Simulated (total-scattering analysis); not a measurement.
# Simulated diffraction from liquid furan

Liquid furan at 340 K, in a periodic box of 810 atoms; classical molecular dynamics, MMFF94 bonds, angles, torsions, charges and radii (Halgren, J. Comput. Chem. 17, 490 (1996)) in harmonic and 12-6 forms. The density is 0.94 g/cm³, the mean pressure 0.2 GPa at fixed volume. All curves are averages over 8.0 ps.

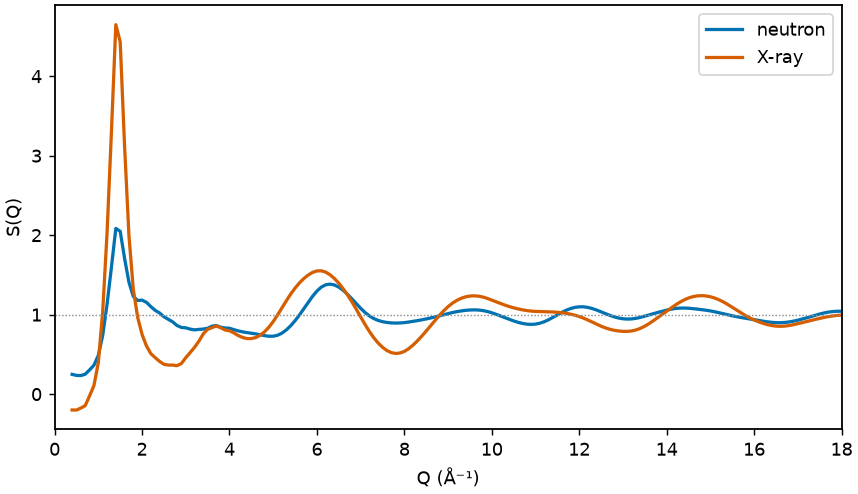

The X-ray curve is highest at Q = 1.44 Å⁻¹ (S ≈ 4.7), the neutron curve at 1.44 Å⁻¹ (S ≈ 2.1). The two differ because they weigh the pairs of atoms differently: C–C counts for 44 % with X-rays (at Q = 0, by the numbers of electrons) and 20 % with neutrons, C–H for 15 % and 41 %. For neutrons all hydrogen is taken as deuterium. The first clear peak of the X-ray curve, at 1.44 Å⁻¹, stands for a repeat length of 2π/Q = 4.36 Å. S(Q) may fall below zero in this (Faber–Ziman) form, because a smooth part from the difference between the atoms, ⟨f²⟩ − ⟨f⟩², is taken off first.

| pair | share for X-rays at Q = 0 (%) | share for neutrons (%) |
| --- | --- | --- |
| C–C | 44.4 | 20.3 |
| C–H | 14.8 | 40.7 |
| C–O | 29.6 | 8.8 |
| H–H | 1.2 | 20.4 |
| O–H | 4.9 | 8.9 |
| O–O | 4.9 | 1.0 |

Cost of the run (LAMMPS, dynamics of 48300 steps in all, H4C4O, 810 atoms): 2.1 min of wall time on 1 thread of Intel Xeon Platinum 8559C (Emerald Rapids), shared host.

[The MMFF94 radii named for the starting cell were scaled by 0.96; in molecules described by MMFF94, hydrogen bound to N, O or S took a small fixed 12-6 site in their place.]
